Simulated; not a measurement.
**Charge state +1 of Cu_i (void) in ZnO (P6_3mc)**

How does the lattice of ZnO (P6_3mc) respond to Cu_i (void) at charge +1, and which states lie at the filling edge? The model is a cell of 72 host atoms with 1 Cu put in.

Method: plane-wave PAW DFT, r2SCAN; relaxation and single points of a defect supercell at fixed charge in a uniform background.

## Step 1: Set-up

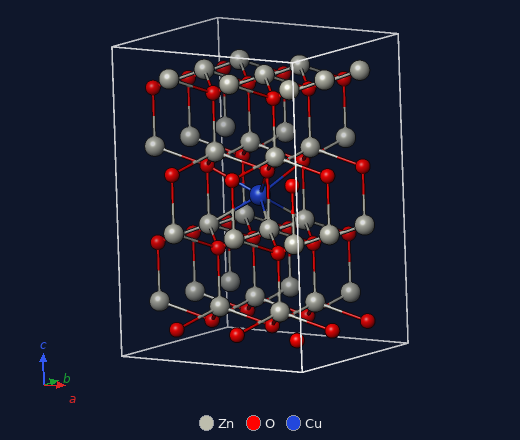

The starting structure, seen slightly off an axis (zinc light grey, oxygen red, copper blue). Bonds to atoms that aren't drawn are left out.

The cell holds 73 atoms: 36 Zn, 36 O and 1 Cu. Its edges and angles: a = 9.705 Å, b = 9.705 Å, c = 10.424 Å, α = 90.0°, β = 90.0°, γ = 120.0°. It derives from ZnO (space group P6_3mc). Nearest the centre at fractional (0.667, 0.667, 0.095): Cu73 at 0.00 Å, O68 at 2.11 Å, O60 at 2.11 Å, Zn66 at 2.11 Å, O36 at 2.11 Å, Zn58 at 2.11 Å, Zn34 at 2.11 Å, Zn65 at 2.47 Å. The cell carries charge +1.

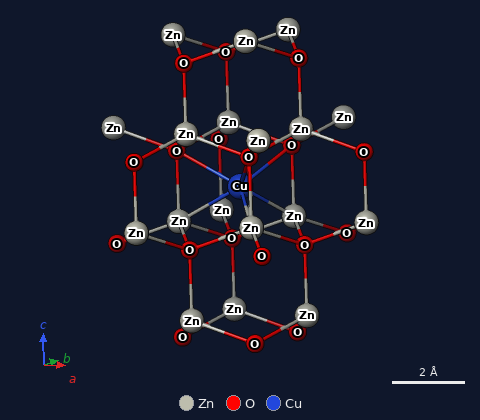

The atoms within 5 Å of the centre.

As a file:

```xyz
73
Lattice="9.7047 0.0000 0.0000 -4.8523 8.4045 0.0000 0.0000 0.0000 10.4244" Properties=species:S:1:pos:R:3 pbc="T T T"
Zn    1.6174    0.9338    2.6083
Zn    0.0000    1.8677    0.0022
O     1.6174    0.9338    4.5862
O     0.0000    1.8677    1.9801
Zn    1.6174    0.9338    7.8205
Zn    0.0000    1.8677    5.2144
O     1.6174    0.9338    9.7984
O     0.0000    1.8677    7.1923
Zn    0.0000    3.7353    2.6083
Zn   -1.6174    4.6692    0.0022
O     0.0000    3.7353    4.5862
O    -1.6174    4.6692    1.9801
Zn    0.0000    3.7353    7.8205
Zn   -1.6174    4.6692    5.2144
O     0.0000    3.7353    9.7984
O    -1.6174    4.6692    7.1923
Zn   -1.6174    6.5368    2.6083
Zn   -3.2349    7.4707    0.0022
O    -1.6174    6.5368    4.5862
O    -3.2349    7.4707    1.9801
Zn   -1.6174    6.5368    7.8205
Zn   -3.2349    7.4707    5.2144
O    -1.6174    6.5368    9.7984
O    -3.2349    7.4707    7.1923
Zn    4.8523    0.9338    2.6083
Zn    3.2349    1.8677    0.0022
O     4.8523    0.9338    4.5862
O     3.2349    1.8677    1.9801
Zn    4.8523    0.9338    7.8205
Zn    3.2349    1.8677    5.2144
O     4.8523    0.9338    9.7984
O     3.2349    1.8677    7.1923
Zn    3.2349    3.7353    2.6083
Zn    1.6174    4.6692    0.0022
O     3.2349    3.7353    4.5862
O     1.6174    4.6692    1.9801
Zn    3.2349    3.7353    7.8205
Zn    1.6174    4.6692    5.2144
O     3.2349    3.7353    9.7984
O     1.6174    4.6692    7.1923
Zn    1.6174    6.5368    2.6083
Zn    0.0000    7.4707    0.0022
O     1.6174    6.5368    4.5862
O     0.0000    7.4707    1.9801
Zn    1.6174    6.5368    7.8205
Zn    0.0000    7.4707    5.2144
O     1.6174    6.5368    9.7984
O     0.0000    7.4707    7.1923
Zn    8.0872    0.9338    2.6083
Zn    6.4698    1.8677    0.0022
O     8.0872    0.9338    4.5862
O     6.4698    1.8677    1.9801
Zn    8.0872    0.9338    7.8205
Zn    6.4698    1.8677    5.2144
O     8.0872    0.9338    9.7984
O     6.4698    1.8677    7.1923
Zn    6.4698    3.7353    2.6083
Zn    4.8523    4.6692    0.0022
O     6.4698    3.7353    4.5862
O     4.8523    4.6692    1.9801
Zn    6.4698    3.7353    7.8205
Zn    4.8523    4.6692    5.2144
O     6.4698    3.7353    9.7984
O     4.8523    4.6692    7.1923
Zn    4.8523    6.5368    2.6083
Zn    3.2349    7.4707    0.0022
O     4.8523    6.5368    4.5862
O     3.2349    7.4707    1.9801
Zn    4.8523    6.5368    7.8205
Zn    3.2349    7.4707    5.2144
O     4.8523    6.5368    9.7984
O     3.2349    7.4707    7.1923
Cu    3.2349    5.6030    0.9911
```

The host's dielectric constants go in as inputs: (5.30, 5.30, 5.34) for the electrons alone, (10.07, 10.07, 10.93) with the ions, from a response run on this crystal (DFPT, PBEsol) at that run's own cell.

The cell's shortest repeat is 9.7 Å.

## Step 2: Relaxation, r2SCAN

Random displacements of about 0.05 Å break the site symmetry at the start, so that the relaxation can reach a distorted minimum if there is one. Forces are taken at one point at (¼, ¼, ¼). The cell holds 1 electron fewer than the neutral one, with a uniform background that keeps it neutral on the whole.

Input file qp1.relax/input.yaml:

```yaml
crystal:
  lattice:
    - [3.23489549, 0.0, 0.0]
    - [-1.61744775, 2.80150168, 0.0]
    - [0.0, 0.0, 5.2122085]
  atoms:
    - { symbol: Zn, position: [0.66666667, 0.33333333, 0.50041752] }
    - { symbol: Zn, position: [0.33333333, 0.66666667, 0.00041752] }
    - { symbol: O, position: [0.66666667, 0.33333333, 0.87989248] }
    - { symbol: O, position: [0.33333333, 0.66666667, 0.37989248] }
  supercell: [3, 3, 2]
  defects:
    - { interstitial: { symbol: Cu, position: [0.666667, 0.666667, 0.095078] } }
total_charge: 1
basis:
  ecutwfc: 500
  xc_grid: 2
hamiltonian:
  xc: r2scan
  pseudopotentials: { kind: paw, paw: { folder: soft_1 } }
kpoints:
  mp_grid: { grid: [1, 1, 1], shift: [0.25, 0.25, 0.25] }
scf:
  occupations: { method: fixed }
  max_iter: 80
output:
  forces: true
  charged_corrections: { epsilon: [5.3, 5.3, 5.34], static_epsilon: [10.07, 10.07, 10.93] }
relax:
  f_tol: 0.02
  max_steps: 80
  random_displacement: { amplitude: 0.05, seed: 5909 }
checkpoint:
  write: "../qp1.relax.run"
  compress: false
  write_wavefunctions: true
  write_every: 100000
```

Launch:

```bash
> dft run input.yaml --threads 4 --pin off --max-ram 15073MiB --backend cpu --events-out ev --progress --plain --runs-dir out
```

Numbers of over 12 decimals in the logs are rounded to 6 here.

What it wrote:

```text
[... repeated set-up lines and file paths are left out, and long positions are rounded to six places ...]
Engine: dft, aarch64-unknown-linux-gnu
Pseudopotentials: kind: paw
Pseudopotential: Zn, paw, valence charge 12, recommended cutoff 500 eV (meta_gga), soft_1/Zn.paw
Pseudopotential: O, paw, valence charge 6, recommended cutoff 500 eV (meta_gga), soft_1/O.paw
Pseudopotential: Cu, paw, valence charge 19, recommended cutoff 500 eV (meta_gga), soft_1/Cu.paw
Functional definition: r2SCAN
  parameter k0 = 0.174
  parameter k1 = 0.065
  parameter a1 = 4.9479
  exchange = r2scan_x(k0 = k0, k1 = k1, a1 = a1)
  correlation = r2scan_c
Crystal: 73 atoms, lattice volume = 850.248 Å³
Basis set: ecut = 500 eV, 21561 PW (Γ), exchange–correlation on 144×144×160 points (8 copies of the dense FFT grid, shifted against one another)
Bands: 406, of which v1, the nominal top of the filled ones, is band 333 counted from 1 (332 counted from 0)
Symmetry: 1 space group operations
k-points: 1
Non-local potential: Zn, projectors of the file, l = 0: 2, l = 1: 2, l = 2: 3, l = 3: 1
Non-local potential: O, projectors of the file, l = 0: 2, l = 1: 2, l = 2: 1
Non-local potential: Cu, projectors of the file, l = 0: 3, l = 1: 2, l = 2: 3, l = 3: 1
PAW form: soft (Blöchl's): semilocal exchange-correlation on the pseudo side does not see the compensation charge
PAW frozen core: Zn, regenerated for the run's functional (the file was generated under x = pbe(κ = 0.804, μ = 0.219515), c = pbe(β = 0.066725))
PAW frozen core: O, regenerated for the run's functional (the file was generated under x = pbe(κ = 0.804, μ = 0.219515), c = pbe(β = 0.066725))
PAW frozen core: Cu, regenerated for the run's functional (the file was generated under x = pbe(κ = 0.804, μ = 0.219515), c = pbe(β = 0.066725))
PAW one-centre angular grid: Zn, 590 points (default); XC on 160 Gauss nodes
PAW one-centre angular grid: O, 302 points (default); XC on 160 Gauss nodes
PAW one-centre angular grid: Cu, 590 points (default); XC on 160 Gauss nodes
Initial density: superposition of atomic densities (chi_scale 0.1, normalization cell, long waves kept (reshape's long-wave potential 0.29 eV rms))
Initial wavefunctions: pseudopotential atomic-orbital guess
Functional: x = r2scan, c = r2scan; τ floored in thin density (d = 2e-4 eV/Å³)
SCF iter   1: F=—  HF=-146874.122259 eV  |F-HF|=—  |Δ(HF+E_count)|=         —  Δρ=1.32e-1  dr2=8.04e1  dr2_τ=1.47e0  ethr=3.10e-3  ⟨swp⟩=4.0  Hψ=1476  notcnv=0  defer=71
preconditioner: auto → Resta (q_TF=auto, 2.619 Å⁻¹)  ε∞=5.8  [insulator: Δε(μ)=2.436 eV  Ē_g=14.893 eV  n_scr=242 (ndim 8)  ℏωp=32.7 eV  f_vac=0.000  ε∞_Penn≈5.8]
SCF iter   2: F=—  HF=-146853.473105 eV  |F-HF|=—  |Δ(HF+E_count)|=    2.06e1  Δρ=3.18e-2  dr2=7.85e0  dr2_τ=3.79e-1  ethr=3.10e-3  ⟨swp⟩=3.0  Hψ=783  notcnv=0  defer=71
SCF iter   3: F=—  HF=-146852.303274 eV  |F-HF|=—  |Δ(HF+E_count)|=    1.17e0  Δρ=2.31e-2  dr2=4.04e0  dr2_τ=8.98e-2  ethr=1.18e-3  ⟨swp⟩=2.0  Hψ=779  notcnv=0  defer=71
SCF iter   4: F=—  HF=-146852.328261 eV  |F-HF|=—  |Δ(HF+E_count)|=   2.50e-2  Δρ=1.49e-2  dr2=9.88e-1  dr2_τ=2.70e-2  ethr=6.06e-4  ⟨swp⟩=4.0  Hψ=687  notcnv=0  defer=71
SCF iter   5: F=—  HF=-146852.374988 eV  |F-HF|=—  |Δ(HF+E_count)|=   4.67e-2  Δρ=7.27e-3  dr2=2.76e-1  dr2_τ=9.84e-3  ethr=1.48e-4  ⟨swp⟩=2.0  Hψ=779  notcnv=0  defer=71
SCF iter   6: F=—  HF=-146852.418027 eV  |F-HF|=—  |Δ(HF+E_count)|=   4.30e-2  Δρ=2.65e-3  dr2=6.50e-2  dr2_τ=1.02e-3  ethr=4.15e-5  ⟨swp⟩=2.0  Hψ=779  notcnv=0  defer=71
SCF iter   7: F=—  HF=-146852.420109 eV  |F-HF|=—  |Δ(HF+E_count)|=   2.08e-3  Δρ=9.73e-4  dr2=6.73e-3  dr2_τ=2.81e-4  ethr=9.77e-6  ⟨swp⟩=3.0  Hψ=674  notcnv=0  defer=71
SCF iter   8: F=—  HF=-146852.420262 eV  |F-HF|=—  |Δ(HF+E_count)|=   1.53e-4  Δρ=2.71e-4  dr2=4.38e-4  dr2_τ=2.15e-5  ethr=1.01e-6  ⟨swp⟩=2.0  Hψ=672  notcnv=0  defer=71
SCF iter   9: F=—  HF=-146852.420397 eV  |F-HF|=—  |Δ(HF+E_count)|=   1.35e-4  Δρ=2.05e-4  dr2=2.10e-4  dr2_τ=9.76e-6  ethr=6.58e-8  ⟨swp⟩=2.0  Hψ=666  notcnv=0  defer=71
SCF iter  10: F=—  HF=-146852.420292 eV  |F-HF|=—  |Δ(HF+E_count)|=   1.04e-4  Δρ=4.06e-5  dr2=1.23e-5  dr2_τ=4.34e-7  ethr=3.15e-8  ⟨swp⟩=2.0  Hψ=666  notcnv=0  defer=71
SCF iter  11: F=-146852.420289 eV  HF=-146852.420299 eV  |F-HF|=9.61e-6  |Δ(HF+E_count)|=   6.45e-6  Δρ=3.77e-5  dr2=6.67e-6  dr2_τ=3.35e-7  ethr=1.50e-9  ⟨swp⟩=4.0  Hψ=1369  notcnv=0
SCF 1 converged in 11 iterations: F = -146852.420289 eV  dr2 = 6.67e-6
  greatest PAW one-centre occupation: 1.002 electrons in one spin orbital (limit 2), on the Cu atom at site 72 (counted from 0), in its partial waves of l = 0
relax step   1: F+E_penalty+E_count = -146852.42028926 eV  Δ(F+E_penalty+E_count) = +0.000e0 eV  max|allowed force component| = 3.426e0 eV/Å  Δτ_max = 0.0000 Å  (11 SCF iters, dr2 threshold 1.00e-5 eV, accepted)
[... the SCF cycles and remarks between the steps are left out from here to the last step ...]
relax step   2: F+E_penalty+E_count = -146854.03007164 eV  Δ(F+E_penalty+E_count) = -1.610e0 eV  max|allowed force component| = 1.734e0 eV/Å  Δτ_max = 0.0904 Å  (7 SCF iters, dr2 threshold 1.00e-4 eV, accepted)
relax step   3: F+E_penalty+E_count = -146855.02966687 eV  Δ(F+E_penalty+E_count) = -9.996e-1 eV  max|allowed force component| = 3.816e-1 eV/Å  Δτ_max = 0.2000 Å  (7 SCF iters, dr2 threshold 1.00e-4 eV, accepted)
relax step   4: F+E_penalty+E_count = -146855.06567137 eV  Δ(F+E_penalty+E_count) = -3.600e-2 eV  max|allowed force component| = 2.112e-1 eV/Å  Δτ_max = 0.1749 Å  (7 SCF iters, dr2 threshold 9.10e-6 eV, accepted)
relax step   5: F+E_penalty+E_count = -146855.07538796 eV  Δ(F+E_penalty+E_count) = -9.717e-3 eV  max|allowed force component| = 4.808e-2 eV/Å  Δτ_max = 0.0365 Å  (7 SCF iters, dr2 threshold 2.79e-6 eV, accepted)
SCF iter   1: F=—  HF=-146855.073324 eV  |F-HF|=—  |Δ(HF+E_count)|=         —  Δρ=8.39e-4  dr2=3.22e-3  dr2_τ=1.19e-2  ethr=4.18e-6  ⟨swp⟩=5.0  Hψ=920  notcnv=0  defer=71
SCF iter   2: F=—  HF=-146855.076079 eV  |F-HF|=—  |Δ(HF+E_count)|=   2.75e-3  Δρ=4.40e-4  dr2=6.84e-4  dr2_τ=2.09e-5  ethr=4.84e-7  ⟨swp⟩=2.0  Hψ=779  notcnv=0  defer=71
SCF iter   3: F=—  HF=-146855.076077 eV  |F-HF|=—  |Δ(HF+E_count)|=   2.35e-6  Δρ=1.51e-4  dr2=1.23e-4  dr2_τ=1.07e-5  ethr=1.03e-7  ⟨swp⟩=2.0  Hψ=672  notcnv=0  defer=70
SCF iter   4: F=—  HF=-146855.076059 eV  |F-HF|=—  |Δ(HF+E_count)|=   1.79e-5  Δρ=8.41e-5  dr2=3.84e-5  dr2_τ=1.30e-6  ethr=1.84e-8  ⟨swp⟩=3.0  Hψ=674  notcnv=0  defer=67
SCF iter   5: F=—  HF=-146855.076751 eV  |F-HF|=—  |Δ(HF+E_count)|=   6.92e-4  Δρ=2.17e-5  dr2=4.07e-6  dr2_τ=2.57e-7  ethr=5.77e-9  ⟨swp⟩=3.0  Hψ=674  notcnv=0  defer=67
SCF iter   6: F=—  HF=-146855.076751 eV  |F-HF|=—  |Δ(HF+E_count)|=   2.09e-7  Δρ=9.07e-6  dr2=1.17e-6  dr2_τ=2.72e-8  ethr=6.11e-10  ⟨swp⟩=2.0  Hψ=672  notcnv=0  defer=67
SCF iter   7: F=—  HF=-146855.076751 eV  |F-HF|=—  |Δ(HF+E_count)|=   5.32e-8  Δρ=4.42e-6  dr2=1.91e-7  dr2_τ=9.18e-9  ethr=1.76e-10  ⟨swp⟩=2.0  Hψ=667  notcnv=0  defer=67
SCF iter   8: F=-146855.076751 eV  HF=-146855.076751 eV  |F-HF|=1.09e-8  |Δ(HF+E_count)|=   3.82e-8  Δρ=1.57e-6  dr2=1.95e-8  dr2_τ=9.92e-10  ethr=1.50e-11  ⟨swp⟩=4.0  Hψ=1369  notcnv=0
SCF 6 converged in 8 iterations: F = -146855.076751 eV  dr2 = 1.95e-8
relax step   6: F+E_penalty+E_count = -146855.07675105 eV  Δ(F+E_penalty+E_count) = -1.363e-3 eV  max|allowed force component| = 9.905e-3 eV/Å  Δτ_max = 0.0090 Å  (8 SCF iters, accepted)
NSCF: frozen V_eff on 1 k-points
the band table was solved once a step of the walk had ended and its energy, with any forces and stress, was formed, with the checks that follow a solve (1575 applications of the Hamiltonian). They found nothing against the state; [...]
iter 1 solved again at ethr=2.91e-12 eV; its pass at ethr=3.10e-3 eV (dr2=1.94e-8 eV) is discarded
SCF iter   1: F=—  HF=-146855.076751 eV  |F-HF|=—  |Δ(HF+E_count)|=         —  Δρ=1.56e-6  dr2=1.95e-8  dr2_τ=9.90e-10  ethr=2.91e-12  ⟨swp⟩=3.0  Hψ=1458  notcnv=0
SCF iter   2: F=-146855.076751 eV  HF=-146855.076751 eV  |F-HF|=2.59e-9  |Δ(HF+E_count)|=   1.28e-9  Δρ=8.36e-7  dr2=8.43e-9  dr2_τ=1.83e-10  ethr=2.91e-12  ⟨swp⟩=3.0  Hψ=1036  notcnv=0
SCF 7 converged in 2 iterations: F = -146855.076751 eV  dr2 = 8.43e-9
NSCF: frozen V_eff on 1 k-points
the band table was solved once a step of the walk had ended and its energy, with any forces and stress, was formed, with the checks that follow a solve (1138 applications of the Hamiltonian). They found nothing against the state; [...]
SCF converged after 2 iterations
Free energy (F): -146855.076751 eV
Harris-Foulkes:  -146855.076751 eV  (|F-HF|=2.59e-9)
Internal energy: -146855.076751 eV  (E = F + TS)
E sigma→0 (E₀):  -146855.076751 eV
Fermi energy:    7.730422 eV
--- Per-component energies (eV) ---
  E_band       = 490.395947
  E_kinetic    = 11596.301489
  E_local      = -86230.523061  (includes V_loc(G=0)·N_el)
  E_nonlocal   = 32722.081869
  E_hartree    = 32953.111160
  E_xc         = -5100.785450
  E_vxc        = -5566.537120  (∫ρ·V_xc dr)
  E_paw        = -76844.233610  (= ΣΔE_a)
  E_vpaw       = -18264.861366  (= ΣTr[D̂ρ^β])
  E_aug_tail   = 0.012201  (compensation charges beyond the density's cutoff)
  E_vtau       = 327.703486  (kinetic-family band-sum trace: ∫τ·v_τ [+ j·A + Jᵃ·Aᵃ] dr)
  E_ewald      = -55943.016156
  E_core_change = -8.025194  (= ΣΔE_core)
  E_smearing   = -0.000000  (= −TS)
  E_closure    = -0.000000  (closes the sum)
  E_deformation_potential = 14.438333  (in the stress; not in F)
  Σ components = -146855.076751   (vs F -146855.076751, Δ=0.00e0)
--- Forces (eV/Å), atoms counted from 1 ---
  atom   1  Zn     0.00121067    -0.00071892    -0.00067731
  atom   2  Zn     0.00011832     0.00043416    -0.00185276
  [... 30 atoms left out ...]
  atom  33  Zn     0.00198808     0.00153413     0.00397460
  atom  34  Zn    -0.00412765     0.00339102    -0.00053880
  [... 1 atom left out ...]
  atom  36  O     -0.00332991    -0.00544849     0.00614275
  [... 4 atoms left out ...]
  atom  41  Zn     0.00281518     0.00034186    -0.00443866
  [... 16 atoms left out ...]
  atom  58  Zn     0.00372169    -0.00208164    -0.00092422
  [... 1 atom left out ...]
  atom  60  O     -0.00533189     0.00083347    -0.00087719
  [... 4 atoms left out ...]
  atom  65  Zn    -0.00137852    -0.00191734     0.00267369
  atom  66  Zn    -0.00433565     0.00388588     0.00093638
  [... 1 atom left out ...]
  atom  68  O      0.00008781     0.00743068     0.00551183
  [... 4 atoms left out ...]
  atom  73  Cu     0.00988248    -0.00459578    -0.00232048
  max |Σ_I F_I| component: 6.75e-3 eV/Å
--- Charged-cell corrections in eV (Makov–Payne, q = +1.000 e, ε = [10.070, 10.070, 10.930]) ---
  F (periodic)     = -146855.076751  (uncorrected; the corrections below are reported, never added to it)
  E_corr1          = +0.209311  (monopole, q²α_M/2ε̄L, of the cell on which ε is isotropic)
  F Makov-Payne    = -146854.867440  (F + E_corr1; no measured alignment; for a localised charge, not one spread in a band: unchecked)
  no potential alignment in this run, which stands beside a crystal: run the host's input off dft write-host-input, and read the two finished runs by dft place-levels (neither reads a slab, a wire or a sheet, whose cell leaves a vacuum)
--- Band table (eV) ---
  k-point 0: bands = ["-106.8694", "-62.8946", "-62.6939", "-62.6860", [... 398 left out ...] "17.9594", "18.0520", "18.0741", "18.0965"]
--- Relaxed structure (6 steps of the walk, 6 accepted, 0 SCFs on fresh bases) ---
  F+E_penalty+E_count = -146855.07675105 eV   max|allowed force component| = 9.905e-3 eV/Å
  atoms:
    - { symbol: Zn, position: [0.222587, 0.111540, 0.250576] }
    - { symbol: Zn, position: [0.111711, 0.222439, 0.000249] }
    [... 30 atoms left out ...]
    - { symbol: Zn, position: [0.548087, 0.427586, 0.261372] }
    - { symbol: Zn, position: [0.435517, 0.551629, -0.010856] }
    [... 1 atom left out ...]
    - { symbol: O, position: [0.440399, 0.552945, 0.190131] }
    [... 4 atoms left out ...]
    - { symbol: Zn, position: [0.547686, 0.786217, 0.261532] }
    [... 16 atoms left out ...]
    - { symbol: Zn, position: [0.782718, 0.551374, -0.010734] }
    [... 1 atom left out ...]
    - { symbol: O, position: [0.780644, 0.553340, 0.190349] }
    [... 4 atoms left out ...]
    - { symbol: Zn, position: [0.906623, 0.785964, 0.261438] }
    - { symbol: Zn, position: [0.782558, 0.898682, -0.010979] }
    [... 1 atom left out ...]
    - { symbol: O, position: [0.781146, 0.893742, 0.190142] }
    [... 4 atoms left out ...]
    - { symbol: Cu, position: [0.667124, 0.667489, 0.132149] }
```

Wall time 3.7 min (4 threads of Arm Neoverse V2, shared host); peak memory 3 GiB; 14 min of CPU time.

Relaxation path:

```tsv
step	energy less that of the first step (eV)	largest force component (eV/Å)
1	0.0000	3.4257
2	-1.6098	1.7335
3	-2.6094	0.3816
4	-2.6454	0.2112
5	-2.6551	0.0481
6	-2.6565	0.0099
```

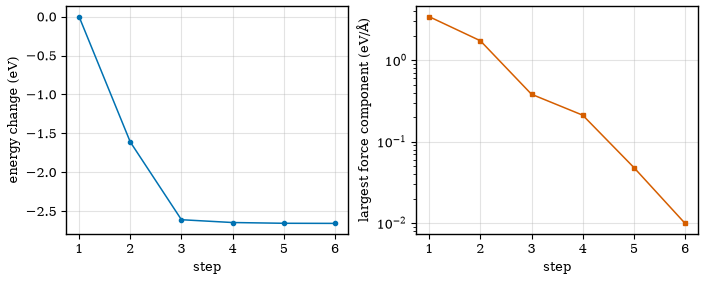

Energy and largest force along the relaxation.

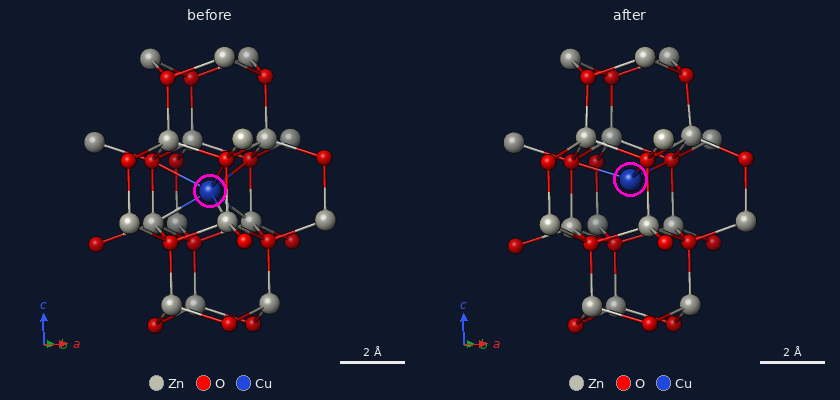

Before and after: the atoms that start within 5 Å of the centre. Cu73, which moves most, is ringed if it is among them.

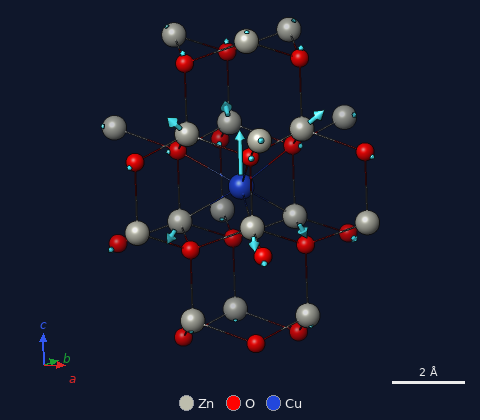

Displacements in the relaxation from the typed sites near the centre, exaggerated, the mean shift taken out; the longest in the cell stands for 0.38 Å.

The atoms that moved most (Å, from the sites as typed, ahead of the random displacement, the mean shift of all atoms taken out):

```tsv
atom	dx	dy	dz	length
Cu73	-0.003	0.004	0.379	0.379
Zn65	0.129	0.066	0.110	0.182
Zn33	0.006	-0.144	0.109	0.181
Zn41	-0.120	0.068	0.111	0.177
Zn66	-0.004	0.079	-0.124	0.147
Zn34	-0.071	-0.036	-0.123	0.146
Zn58	0.065	-0.038	-0.121	0.143
O55	-0.002	0.045	-0.037	0.058
```

The largest force component ends at 0.0099 eV/Å, within the tolerance of 0.02 eV/Å. The energy fell by 2.66 eV, counted from the randomly displaced start.

Neighbours of Cu73 at the end:

```tsv
atom	distance (Å)
O68	1.995
O36	1.999
O60	2.007
Zn41	2.414
Zn65	2.422
Zn33	2.425
Zn66	2.450
Zn58	2.452
Zn34	2.452
```

(Part 1 of 2 ends here.)

[Logs are printed without paths, hosts, clocks, repeated set-up lines and the standing remarks that a program may print on its own settings, such as how far it seeks lower states.]

[Hosts, paths, dates, database ids (printed as entryN), source tags and the programs' standing remarks are cut or masked in the printed files.]

[A defect's name tells the site on which it was built; relaxed atoms can leave that site.]

[For some hosts the program warned that the k-mesh of the response run may be too coarse for force constants and the static dielectric constant; such warnings are not shown here.]
